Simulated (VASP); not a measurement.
# How the atoms of MoS₂ vibrate

Molybdenite (MoS₂) in the hexagonal space group P6₃/mmc, a = 3.123 Å and c = 12.063 Å. Drawn are two of the zone-centre modes. The arrows give direction and relative size of each atom's displacement. Modes computed with LDA in VASP (9 × 9 × 2 k-points), at the computed lattice constants.

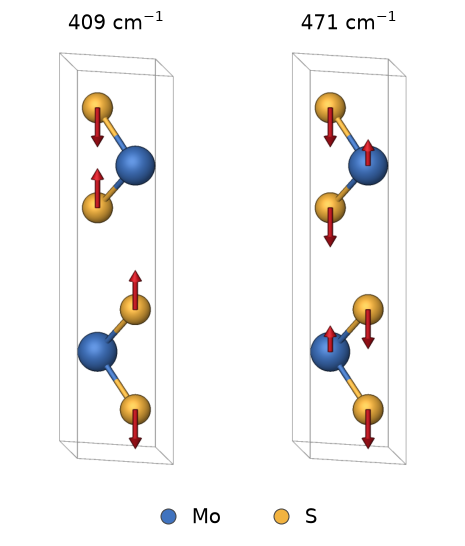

The mode at 409 cm⁻¹: only S atoms move. The mode at 471 cm⁻¹: S has 60 % of the kinetic energy.

The run (VASP, finite displacements, LDA, MoS2, 6 atoms, k-mesh 9×9×2, cutoff 450 eV) took 99 s on 8 MPI ranks of Intel Xeon 6975P-C (Granite Rapids), shared host.
